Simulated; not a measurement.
# W_Si in SiO2 (P3_121), charge 0

How does the lattice of SiO2 (P3_121) respond to W_Si at charge 0, and which states lie at the filling edge? The model is a cell of 72 host atoms with 1 Si taken out and 1 W put in.

Calculated with an electronic-structure code; plane-wave PAW DFT, r2SCAN; relaxation and single points of a defect supercell.

## 1. The structure

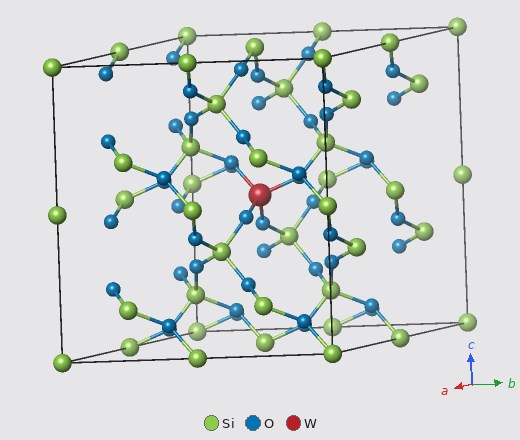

Start, viewed slightly off an axis; silicon green, oxygen blue, tungsten red. Bonds to atoms that aren't drawn are left out. Some periodic images of atoms are drawn too.

The cell holds 72 atoms: 23 Si, 48 O and 1 W. Cell: a = 9.842 Å, b = 9.842 Å, c = 10.833 Å, α = 90.0°, β = 90.0°, γ = 120.0°. It derives from SiO2 (space group P3_121). Nearest the centre at fractional (0.266, 0.266, 0.500): W10 at 0.00 Å, O9 at 1.61 Å, O14 at 1.61 Å, O16 at 1.62 Å, O4 at 1.62 Å, Si30 at 3.06 Å, Si38 at 3.06 Å, Si12 at 3.06 Å.

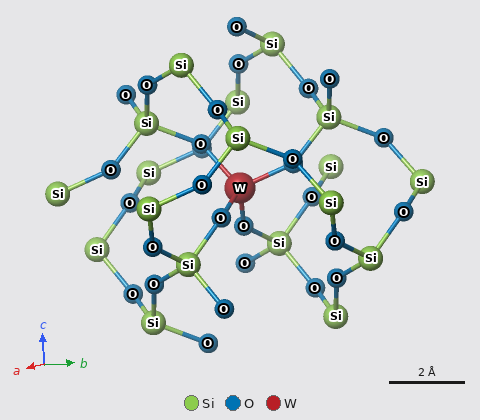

The atoms within 5 Å of the centre.

The host's dielectric constants go in as inputs: (2.49, 2.49, 2.52) for the electrons alone, (4.64, 4.64, 4.86) with the ions, computed on the host (DFPT, PBEsol, on the r2SCAN cell), and a cell off the functional's own equilibrium shifts the ionic part.

The cell's shortest repeat is 9.8 Å.

## 2. Relaxation, r2SCAN

Random displacements of about 0.05 Å break the site symmetry at the start, so that the relaxation can reach a distorted minimum if there is one. Forces are taken at one point at (¼, ¼, ¼).

A first try with fixed occupations did not converge (80 cycles in all, 95 s). This run has a Fermi–Dirac width of 0.01 eV.

The input, q0.relax_smeared/input.yaml:

```yaml
crystal:
  lattice:
    - [9.84220413, 0.0, 0.0]
    - [-4.92110207, 8.52359881, 0.0]
    - [0.0, 0.0, 10.83306953]
  atoms:
    - { symbol: Si, position: [0.26551436, 0.26551436, 0.0] }
    - { symbol: Si, position: [0.0, 0.23448564, 0.33333333] }
    - { symbol: Si, position: [0.23448564, 0.0, 0.16666667] }
    - { symbol: O, position: [0.13451903, 0.2066065, 0.39229212] }
    - { symbol: O, position: [0.2933935, 0.42791253, 0.05895878] }
    - { symbol: O, position: [0.07208747, 0.36548097, 0.22562545] }
    - { symbol: O, position: [0.2066065, 0.13451903, 0.10770788] }
    - { symbol: O, position: [0.36548097, 0.07208747, 0.27437455] }
    - { symbol: O, position: [0.42791253, 0.2933935, 0.44104122] }
    - { symbol: W, position: [0.26551436, 0.26551436, 0.5] }
    - { symbol: Si, position: [0.0, 0.23448564, 0.83333333] }
    - { symbol: Si, position: [0.23448564, 0.0, 0.66666667] }
    - { symbol: O, position: [0.13451903, 0.2066065, 0.89229212] }
    - { symbol: O, position: [0.2933935, 0.42791253, 0.55895878] }
    - { symbol: O, position: [0.07208747, 0.36548097, 0.72562545] }
    - { symbol: O, position: [0.2066065, 0.13451903, 0.60770788] }
    - { symbol: O, position: [0.36548097, 0.07208747, 0.77437455] }
    - { symbol: O, position: [0.42791253, 0.2933935, 0.94104122] }
    - { symbol: Si, position: [0.26551436, 0.76551436, 0.0] }
    - { symbol: Si, position: [0.0, 0.73448564, 0.33333333] }
    - { symbol: Si, position: [0.23448564, 0.5, 0.16666667] }
    - { symbol: O, position: [0.13451903, 0.7066065, 0.39229212] }
    - { symbol: O, position: [0.2933935, 0.92791253, 0.05895878] }
    - { symbol: O, position: [0.07208747, 0.86548097, 0.22562545] }
    - { symbol: O, position: [0.2066065, 0.63451903, 0.10770788] }
    - { symbol: O, position: [0.36548097, 0.57208747, 0.27437455] }
    - { symbol: O, position: [0.42791253, 0.7933935, 0.44104122] }
    - { symbol: Si, position: [0.26551436, 0.76551436, 0.5] }
    - { symbol: Si, position: [0.0, 0.73448564, 0.83333333] }
    - { symbol: Si, position: [0.23448564, 0.5, 0.66666667] }
    - { symbol: O, position: [0.13451903, 0.7066065, 0.89229212] }
    - { symbol: O, position: [0.2933935, 0.92791253, 0.55895878] }
    - { symbol: O, position: [0.07208747, 0.86548097, 0.72562545] }
    - { symbol: O, position: [0.2066065, 0.63451903, 0.60770788] }
    - { symbol: O, position: [0.36548097, 0.57208747, 0.77437455] }
    - { symbol: O, position: [0.42791253, 0.7933935, 0.94104122] }
    - { symbol: Si, position: [0.76551436, 0.26551436, 0.0] }
    - { symbol: Si, position: [0.5, 0.23448564, 0.33333333] }
    - { symbol: Si, position: [0.73448564, 0.0, 0.16666667] }
    - { symbol: O, position: [0.63451903, 0.2066065, 0.39229212] }
    - { symbol: O, position: [0.7933935, 0.42791253, 0.05895878] }
    - { symbol: O, position: [0.57208747, 0.36548097, 0.22562545] }
    - { symbol: O, position: [0.7066065, 0.13451903, 0.10770788] }
    - { symbol: O, position: [0.86548097, 0.07208747, 0.27437455] }
    - { symbol: O, position: [0.92791253, 0.2933935, 0.44104122] }
    - { symbol: Si, position: [0.76551436, 0.26551436, 0.5] }
    - { symbol: Si, position: [0.5, 0.23448564, 0.83333333] }
    - { symbol: Si, position: [0.73448564, 0.0, 0.66666667] }
    - { symbol: O, position: [0.63451903, 0.2066065, 0.89229212] }
    - { symbol: O, position: [0.7933935, 0.42791253, 0.55895878] }
    - { symbol: O, position: [0.57208747, 0.36548097, 0.72562545] }
    - { symbol: O, position: [0.7066065, 0.13451903, 0.60770788] }
    - { symbol: O, position: [0.86548097, 0.07208747, 0.77437455] }
    - { symbol: O, position: [0.92791253, 0.2933935, 0.94104122] }
    - { symbol: Si, position: [0.76551436, 0.76551436, 0.0] }
    - { symbol: Si, position: [0.5, 0.73448564, 0.33333333] }
    - { symbol: Si, position: [0.73448564, 0.5, 0.16666667] }
    - { symbol: O, position: [0.63451903, 0.7066065, 0.39229212] }
    - { symbol: O, position: [0.7933935, 0.92791253, 0.05895878] }
    - { symbol: O, position: [0.57208747, 0.86548097, 0.22562545] }
    - { symbol: O, position: [0.7066065, 0.63451903, 0.10770788] }
    - { symbol: O, position: [0.86548097, 0.57208747, 0.27437455] }
    - { symbol: O, position: [0.92791253, 0.7933935, 0.44104122] }
    - { symbol: Si, position: [0.76551436, 0.76551436, 0.5] }
    - { symbol: Si, position: [0.5, 0.73448564, 0.83333333] }
    - { symbol: Si, position: [0.73448564, 0.5, 0.66666667] }
    - { symbol: O, position: [0.63451903, 0.7066065, 0.89229212] }
    - { symbol: O, position: [0.7933935, 0.92791253, 0.55895878] }
    - { symbol: O, position: [0.57208747, 0.86548097, 0.72562545] }
    - { symbol: O, position: [0.7066065, 0.63451903, 0.60770788] }
    - { symbol: O, position: [0.86548097, 0.57208747, 0.77437455] }
    - { symbol: O, position: [0.92791253, 0.7933935, 0.94104122] }
  host:
    repeats: [2, 2, 2]
    atoms:
      - { symbol: Si, position: [0.53102872, 0.53102872, 0.0] }
      - { symbol: Si, position: [0.0, 0.46897128, 0.66666667] }
      # ... 7 more atoms of the perfect host
basis:
  ecutwfc: 500
  xc_grid: 2
hamiltonian:
  xc: r2scan
  pseudopotentials: { kind: paw, paw: { folder: soft_1 } }
kpoints:
  mp_grid: { grid: [1, 1, 1], shift: [0.25, 0.25, 0.25] }
scf:
  occupations: { method: fermi_dirac, width: 0.01 }
  max_iter: 80
output:
  forces: true
  charged_corrections:
    epsilon: [2.49, 2.49, 2.52]
    static_epsilon: [4.64, 4.64, 4.86]
    defect_position: [0.265514, 0.265514, 0.5]
relax:
  f_tol: 0.02
  max_steps: 80
  random_displacement: { amplitude: 0.05, seed: 1856 }
checkpoint:
  write: "../q0.relax_smeared.run"
  compress: false
  write_wavefunctions: true
  write_every: 100000
```

The run is started by

```
dft run input.yaml --threads 4 --pin off --max-ram 15073MiB --backend cpu --events-out ev --progress --plain --runs-dir out
```

Numbers of over 12 decimals in the logs are rounded to 6 here.

The program printed:

```text
[... repeated set-up lines and file paths are left out, and long positions are rounded to six places ...]
Engine: dft, aarch64-unknown-linux-gnu
Pseudopotentials: kind: paw
Pseudopotential: Si, paw, valence charge 4, recommended cutoff 500 eV (meta_gga), soft_1/Si.paw
Pseudopotential: O, paw, valence charge 6, recommended cutoff 500 eV (meta_gga), soft_1/O.paw
Pseudopotential: W, paw, valence charge 14, recommended cutoff 500 eV (meta_gga), soft_1/W.paw
Functional definition: r2SCAN
  parameter k0 = 0.174
  parameter k1 = 0.065
  parameter a1 = 4.9479
  exchange = r2scan_x(k0 = k0, k1 = k1, a1 = a1)
  correlation = r2scan_c
Crystal: 72 atoms, lattice volume = 908.797 Å³
Basis set: ecut = 500 eV, 23025 PW (Γ), exchange–correlation on 144×144×160 points (8 copies of the dense FFT grid, shifted against one another)
Bands: 269, of which v1, the nominal top of the filled ones, is band 197 counted from 1 (196 counted from 0)
Symmetry: 1 space group operations
k-points: 1
Non-local potential: Si, projectors of the file, l = 0: 2, l = 1: 2, l = 2: 1
Non-local potential: O, projectors of the file, l = 0: 2, l = 1: 2, l = 2: 1
Non-local potential: W, projectors of the file, l = 0: 3, l = 1: 2, l = 2: 2, l = 3: 1
PAW form: soft (Blöchl's): semilocal exchange-correlation on the pseudo side does not see the compensation charge
PAW frozen core: Si, regenerated for the run's functional (the file was generated under x = pbe(κ = 0.804, μ = 0.219515), c = pbe(β = 0.066725))
PAW frozen core: O, regenerated for the run's functional (the file was generated under x = pbe(κ = 0.804, μ = 0.219515), c = pbe(β = 0.066725))
PAW frozen core: W, regenerated for the run's functional (the file was generated under x = pbe(κ = 0.804, μ = 0.219515), c = pbe(β = 0.066725))
PAW one-centre angular grid: Si, 302 points (default); XC on 160 Gauss nodes
PAW one-centre angular grid: O, 302 points (default); XC on 160 Gauss nodes
PAW one-centre angular grid: W, 590 points (default); XC on 160 Gauss nodes
Initial density: superposition of atomic densities (chi_scale 0.1, normalization cell, long waves kept (reshape's long-wave potential 0.10 eV rms))
Initial wavefunctions: pseudopotential atomic-orbital guess
Functional: x = r2scan, c = r2scan; τ floored in thin density (d = 2e-4 eV/Å³)
SCF iter   1: F=—  HF=-52494.930321 eV  |F-HF|=—  |Δ(HF+E_count)|=         —  Δρ=1.33e-1  dr2=1.47e2  dr2_τ=1.76e1  ethr=3.10e-3  ⟨swp⟩=6.0  Hψ=1199  notcnv=0  defer=26
preconditioner: auto → Resta (q_TF=auto, 2.374 Å⁻¹)  ε∞=3.0  [insulator: Δε(μ)=0.118 eV  Ē_g=14.976 eV  σ=0.010 eV  W_gap=0.99  n_scr=212 (ndim 8)  ℏωp=21.0 eV  f_vac=0.005  D(μ)=1.10/eV (n_scr^D=0)  ε∞_Penn≈3.0]
SCF iter   2: F=—  HF=-52460.613114 eV  |F-HF|=—  |Δ(HF+E_count)|=    3.43e1  Δρ=4.78e-2  dr2=1.14e1  dr2_τ=3.12e0  ethr=3.10e-3  ⟨swp⟩=4.0  Hψ=530  notcnv=0  defer=62
SCF iter   3: F=—  HF=-52463.644014 eV  |F-HF|=—  |Δ(HF+E_count)|=    3.03e0  Δρ=2.64e-2  dr2=3.52e0  dr2_τ=5.72e-1  ethr=2.90e-3  ⟨swp⟩=3.0  Hψ=423  notcnv=0  defer=62
SCF iter   4: F=—  HF=-52464.066630 eV  |F-HF|=—  |Δ(HF+E_count)|=   4.23e-1  Δρ=1.99e-2  dr2=2.29e0  dr2_τ=4.66e-1  ethr=8.92e-4  ⟨swp⟩=3.0  Hψ=522  notcnv=0  defer=62
SCF iter   5: F=—  HF=-52464.016290 eV  |F-HF|=—  |Δ(HF+E_count)|=   5.03e-2  Δρ=1.05e-2  dr2=5.40e-1  dr2_τ=1.04e-1  ethr=5.82e-4  ⟨swp⟩=4.0  Hψ=420  notcnv=0  defer=62
SCF iter   6: F=—  HF=-52463.985714 eV  |F-HF|=—  |Δ(HF+E_count)|=   3.06e-2  Δρ=6.56e-3  dr2=2.10e-1  dr2_τ=1.71e-2  ethr=1.37e-4  ⟨swp⟩=2.0  Hψ=319  notcnv=0  defer=62
SCF iter   7: F=—  HF=-52464.011731 eV  |F-HF|=—  |Δ(HF+E_count)|=   2.60e-2  Δρ=7.99e-3  dr2=7.50e-1  dr2_τ=5.87e-2  ethr=5.32e-5  ⟨swp⟩=4.0  Hψ=229  notcnv=0  defer=62  recentre
SCF iter   8: F=—  HF=-52463.987736 eV  |F-HF|=—  |Δ(HF+E_count)|=   2.40e-2  Δρ=3.54e-3  dr2=6.65e-2  dr2_τ=2.10e-2  ethr=5.32e-5  ⟨swp⟩=4.0  Hψ=225  notcnv=0  defer=62
SCF iter   9: F=—  HF=-52463.989946 eV  |F-HF|=—  |Δ(HF+E_count)|=   2.21e-3  Δρ=3.73e-3  dr2=6.91e-2  dr2_τ=1.94e-3  ethr=1.69e-5  ⟨swp⟩=2.0  Hψ=321  notcnv=0  defer=62
SCF iter  10: F=—  HF=-52463.990000 eV  |F-HF|=—  |Δ(HF+E_count)|=   5.42e-5  Δρ=1.13e-3  dr2=1.14e-2  dr2_τ=2.19e-3  ethr=1.69e-5  ⟨swp⟩=3.0  Hψ=217  notcnv=0  defer=62
SCF iter  11: F=—  HF=-52463.990254 eV  |F-HF|=—  |Δ(HF+E_count)|=   2.54e-4  Δρ=1.13e-3  dr2=6.55e-3  dr2_τ=5.12e-4  ethr=2.90e-6  ⟨swp⟩=2.0  Hψ=218  notcnv=0  defer=62
SCF iter  12: F=—  HF=-52463.991101 eV  |F-HF|=—  |Δ(HF+E_count)|=   8.47e-4  Δρ=1.06e-3  dr2=5.56e-3  dr2_τ=4.66e-4  ethr=1.66e-6  ⟨swp⟩=1.0  Hψ=207  notcnv=0  defer=62
SCF iter  13: F=—  HF=-52463.990939 eV  |F-HF|=—  |Δ(HF+E_count)|=   1.62e-4  Δρ=4.51e-4  dr2=9.71e-4  dr2_τ=1.49e-4  ethr=1.41e-6  ⟨swp⟩=1.0  Hψ=207  notcnv=0  defer=62
SCF iter  14: F=—  HF=-52463.990927 eV  |F-HF|=—  |Δ(HF+E_count)|=   1.15e-5  Δρ=2.77e-4  dr2=3.55e-4  dr2_τ=1.88e-5  ethr=2.46e-7  ⟨swp⟩=1.0  Hψ=207  notcnv=0  defer=62
SCF iter  15: F=—  HF=-52463.990918 eV  |F-HF|=—  |Δ(HF+E_count)|=   9.24e-6  Δρ=6.86e-5  dr2=2.19e-5  dr2_τ=1.00e-6  ethr=9.01e-8  ⟨swp⟩=1.0  Hψ=207  notcnv=0  defer=62
SCF iter  16: F=-52463.990916 eV  HF=-52463.990917 eV  |F-HF|=6.69e-7  |Δ(HF+E_count)|=   1.14e-6  Δρ=1.78e-5  dr2=1.55e-6  dr2_τ=2.61e-7  ethr=2.54e-9  ⟨swp⟩=4.0  Hψ=737  notcnv=0
SCF 1 converged in 16 iterations: F = -52463.990916 eV  dr2 = 1.55e-6
  greatest PAW one-centre occupation: 1.000 electrons in one spin orbital (limit 2), on the W atom at site 9 (counted from 0), in its partial waves of l = 0
relax step   1: F+E_penalty+E_count = -52463.99091596 eV  Δ(F+E_penalty+E_count) = +0.000e0 eV  max|allowed force component| = 1.413e1 eV/Å  Δτ_max = 0.0000 Å  (16 SCF iters, dr2 threshold 1.00e-5 eV, accepted)
[... the SCF cycles and remarks between the steps are left out from here to the last step ...]
relax step   2: F+E_penalty+E_count = -52472.35211321 eV  Δ(F+E_penalty+E_count) = -8.361e0 eV  max|allowed force component| = 3.280e0 eV/Å  Δτ_max = 0.1966 Å  (15 SCF iters, dr2 threshold 1.00e-4 eV, accepted)
relax step   3: F+E_penalty+E_count = -52474.56010745 eV  Δ(F+E_penalty+E_count) = -2.208e0 eV  max|allowed force component| = 9.917e-1 eV/Å  Δτ_max = 0.2000 Å  (12 SCF iters, dr2 threshold 1.00e-4 eV, accepted)
relax step   4: F+E_penalty+E_count = -52475.14260133 eV  Δ(F+E_penalty+E_count) = -5.825e-1 eV  max|allowed force component| = 9.462e-1 eV/Å  Δτ_max = 0.2000 Å  (7 SCF iters, dr2 threshold 6.15e-5 eV, accepted)
relax step   5: F+E_penalty+E_count = -52475.35184587 eV  Δ(F+E_penalty+E_count) = -2.092e-1 eV  max|allowed force component| = 1.084e0 eV/Å  Δτ_max = 0.1948 Å  (7 SCF iters, dr2 threshold 8.18e-5 eV, accepted)
relax step   6: F+E_penalty+E_count = -52475.64378266 eV  Δ(F+E_penalty+E_count) = -2.919e-1 eV  max|allowed force component| = 3.898e-1 eV/Å  Δτ_max = 0.2000 Å  (7 SCF iters, dr2 threshold 1.00e-4 eV, accepted)
relax step   7: F+E_penalty+E_count = -52475.68673131 eV  Δ(F+E_penalty+E_count) = -4.295e-2 eV  max|allowed force component| = 2.677e-1 eV/Å  Δτ_max = 0.0994 Å  (7 SCF iters, dr2 threshold 1.96e-5 eV, accepted)
relax step   8: F+E_penalty+E_count = -52475.69157911 eV  Δ(F+E_penalty+E_count) = -4.848e-3 eV  max|allowed force component| = 2.027e-1 eV/Å  Δτ_max = 0.0518 Å  (6 SCF iters, dr2 threshold 9.26e-6 eV, accepted)
relax step   9: F+E_penalty+E_count = -52475.69513345 eV  Δ(F+E_penalty+E_count) = -3.554e-3 eV  max|allowed force component| = 2.502e-2 eV/Å  Δτ_max = 0.0216 Å  (5 SCF iters, dr2 threshold 1.94e-5 eV, accepted)
relax step  10: F+E_penalty+E_count = -52475.69513883 eV  Δ(F+E_penalty+E_count) = -5.378e-6 eV  max|allowed force component| = 2.532e-2 eV/Å  Δτ_max = 0.0000 Å  (4 SCF iters, accepted)
SCF iter   1: F=—  HF=-52475.693157 eV  |F-HF|=—  |Δ(HF+E_count)|=         —  Δρ=6.26e-4  dr2=2.55e-3  dr2_τ=3.65e-2  ethr=6.97e-6  ⟨swp⟩=6.0  Hψ=750  notcnv=0  defer=67
SCF iter   2: F=—  HF=-52475.695108 eV  |F-HF|=—  |Δ(HF+E_count)|=   1.95e-3  Δρ=3.80e-4  dr2=1.01e-3  dr2_τ=3.79e-5  ethr=6.48e-7  ⟨swp⟩=2.0  Hψ=507  notcnv=0  defer=67
SCF iter   3: F=—  HF=-52475.694888 eV  |F-HF|=—  |Δ(HF+E_count)|=   2.20e-4  Δρ=1.62e-4  dr2=1.49e-4  dr2_τ=2.40e-5  ethr=2.57e-7  ⟨swp⟩=2.0  Hψ=383  notcnv=0  defer=67
SCF iter   4: F=—  HF=-52475.694867 eV  |F-HF|=—  |Δ(HF+E_count)|=   2.11e-5  Δρ=7.03e-5  dr2=2.26e-5  dr2_τ=2.25e-6  ethr=3.78e-8  ⟨swp⟩=2.0  Hψ=322  notcnv=0  defer=67
SCF iter   5: F=—  HF=-52475.695634 eV  |F-HF|=—  |Δ(HF+E_count)|=   7.67e-4  Δρ=2.84e-5  dr2=6.72e-6  dr2_τ=8.29e-7  ethr=5.73e-9  ⟨swp⟩=2.0  Hψ=386  notcnv=0  defer=67
SCF iter   6: F=—  HF=-52475.695632 eV  |F-HF|=—  |Δ(HF+E_count)|=   1.36e-6  Δρ=1.25e-5  dr2=1.09e-6  dr2_τ=8.62e-8  ethr=1.71e-9  ⟨swp⟩=2.0  Hψ=350  notcnv=0  defer=67
SCF iter   7: F=—  HF=-52475.695632 eV  |F-HF|=—  |Δ(HF+E_count)|=   3.34e-7  Δρ=4.21e-6  dr2=1.14e-7  dr2_τ=7.23e-9  ethr=2.76e-10  ⟨swp⟩=2.0  Hψ=350  notcnv=0  defer=67
SCF iter   8: F=-52475.695632 eV  HF=-52475.695632 eV  |F-HF|=1.31e-10  |Δ(HF+E_count)|=   2.24e-8  Δρ=7.40e-7  dr2=3.93e-9  dr2_τ=4.81e-10  ethr=2.54e-11  ⟨swp⟩=4.0  Hψ=810  notcnv=0
SCF 11 converged in 8 iterations: F = -52475.695632 eV  dr2 = 3.93e-9
relax step  11: F+E_penalty+E_count = -52475.69563200 eV  Δ(F+E_penalty+E_count) = -4.932e-4 eV  max|allowed force component| = 6.782e-3 eV/Å  Δτ_max = 0.0096 Å  (8 SCF iters, accepted)
NSCF: frozen V_eff on 1 k-points
the band table was solved once a step of the walk had ended and its energy, with any forces and stress, was formed, with the checks that follow a solve (1280 applications of the Hamiltonian). They found nothing against the state; [...]
iter 1 solved again at ethr=1.02e-12 eV; its pass at ethr=3.10e-3 eV (dr2=4.01e-9 eV) is discarded
SCF iter   1: F=—  HF=-52475.695632 eV  |F-HF|=—  |Δ(HF+E_count)|=         —  Δρ=7.38e-7  dr2=3.93e-9  dr2_τ=4.80e-10  ethr=1.02e-12  ⟨swp⟩=2.0  Hψ=942  notcnv=0
SCF iter   2: F=-52475.695632 eV  HF=-52475.695632 eV  |F-HF|=4.37e-10  |Δ(HF+E_count)|=  9.60e-10  Δρ=2.82e-7  dr2=6.72e-10  dr2_τ=9.43e-11  ethr=1.00e-12  ⟨swp⟩=3.0  Hψ=612  notcnv=0
SCF 12 converged in 2 iterations: F = -52475.695632 eV  dr2 = 6.72e-10
NSCF: frozen V_eff on 1 k-points
the band table was solved once a step of the walk had ended and its energy, with any forces and stress, was formed, with the checks that follow a solve (932 applications of the Hamiltonian). They found nothing against the state; [...]
SCF converged after 2 iterations
Free energy (F): -52475.695632 eV
Harris-Foulkes:  -52475.695632 eV  (|F-HF|=4.37e-10)
Internal energy: -52475.695632 eV  (E = F + TS)
E sigma→0 (E₀):  -52475.695632 eV
Fermi energy:    6.891018 eV
--- Per-component energies (eV) ---
  E_band       = -2177.133787
  E_kinetic    = 9771.891427
  E_local      = -24741.259330  (includes V_loc(G=0)·N_el)
  E_nonlocal   = 2947.433374
  E_hartree    = 9150.519258
  E_xc         = -4916.189028
  E_vxc        = -6418.985023  (∫ρ·V_xc dr)
  E_paw        = -28492.199645  (= ΣΔE_a)
  E_vpaw       = -2436.339517  (= ΣTr[D̂ρ^β])
  E_aug_tail   = 0.013671  (compensation charges beyond the density's cutoff)
  E_vtau       = 399.073172  (kinetic-family band-sum trace: ∫τ·v_τ [+ j·A + Jᵃ·Aᵃ] dr)
  E_ewald      = -16192.026071
  E_core_change = -3.879289  (= ΣΔE_core)
  E_smearing   = -0.000000  (= −TS)
  E_closure    = -0.000000  (closes the sum)
  Σ components = -52475.695632   (vs F -52475.695632, Δ=0.00e0)
--- Forces (eV/Å), atoms counted from 1 ---
  atom   1  Si    -0.00099866    -0.00119850     0.00015171
  atom   2  Si    -0.00609878    -0.00351543    -0.00280248
  [... 1 atom left out ...]
  atom   4  O      0.00385288    -0.00092491     0.00473655
  [... 4 atoms left out ...]
  atom   9  O     -0.00023596    -0.00053241    -0.00090637
  atom  10  W      0.00311921     0.00677022     0.00054354
  [... 1 atom left out ...]
  atom  12  Si     0.00024141    -0.00479762     0.00203465
  [... 1 atom left out ...]
  atom  14  O     -0.00040789    -0.00011817    -0.00083270
  [... 1 atom left out ...]
  atom  16  O      0.00188169     0.00123860    -0.00544220
  [... 13 atoms left out ...]
  atom  30  Si    -0.00340270     0.00057332     0.00111798
  [... 1 atom left out ...]
  atom  32  O      0.00009290     0.00050915    -0.00111041
  [... 5 atoms left out ...]
  atom  38  Si    -0.00034619    -0.00512545     0.00026460
  [... 34 atoms left out ...]
  max |Σ_I F_I| component: 1.21e-3 eV/Å
--- Band table (eV) ---
  k-point 0: bands = ["-71.4981", "-35.5665", "-35.5120", "-34.4698", [... 261 left out ...] "15.0531", "15.0845", "15.1562", "15.2126"]
--- Relaxed structure (11 steps of the walk, 11 accepted, 0 SCFs on fresh bases) ---
  F+E_penalty+E_count = -52475.69563200 eV   max|allowed force component| = 6.782e-3 eV/Å
  atoms:
    - { symbol: Si, position: [0.268764, 0.268621, -2.6458076967832867e-5] }
    - { symbol: Si, position: [-0.007787, 0.222158, 0.329947] }
    [... 1 atom left out ...]
    - { symbol: O, position: [0.113311, 0.165881, 0.379317] }
    [... 4 atoms left out ...]
    - { symbol: O, position: [0.440206, 0.345353, 0.394534] }
    - { symbol: W, position: [0.268101, 0.267820, 0.500060] }
    [... 1 atom left out ...]
    - { symbol: Si, position: [0.222241, -0.008174, 0.670008] }
    [... 1 atom left out ...]
    - { symbol: O, position: [0.345477, 0.439743, 0.605769] }
    [... 1 atom left out ...]
    - { symbol: O, position: [0.165880, 0.112876, 0.620651] }
    [... 13 atoms left out ...]
    - { symbol: Si, position: [0.245034, 0.506187, 0.678567] }
    [... 1 atom left out ...]
    - { symbol: O, position: [0.284223, 0.922931, 0.561906] }
    [... 5 atoms left out ...]
    - { symbol: Si, position: [0.506575, 0.245013, 0.321479] }
    [... 34 atoms left out ...]
```

Wall time 4.1 min (4 threads of Arm Neoverse V1, shared host); peak memory 2.2 GiB.

(Part 1 of 2 ends here.)

[Logs are printed without paths, hosts, clocks, repeated set-up lines and the standing remarks that a program may print on its own settings, such as how far it seeks lower states.]

[Hosts, paths, dates, database ids (printed as entryN), source tags and the programs' standing remarks are cut or masked in the printed files.]

[A defect's name tells the site on which it was built; relaxed atoms can leave that site.]

[For some hosts the program warned that the k-mesh of the response run may be too coarse for force constants and the static dielectric constant; such warnings are not shown here.]
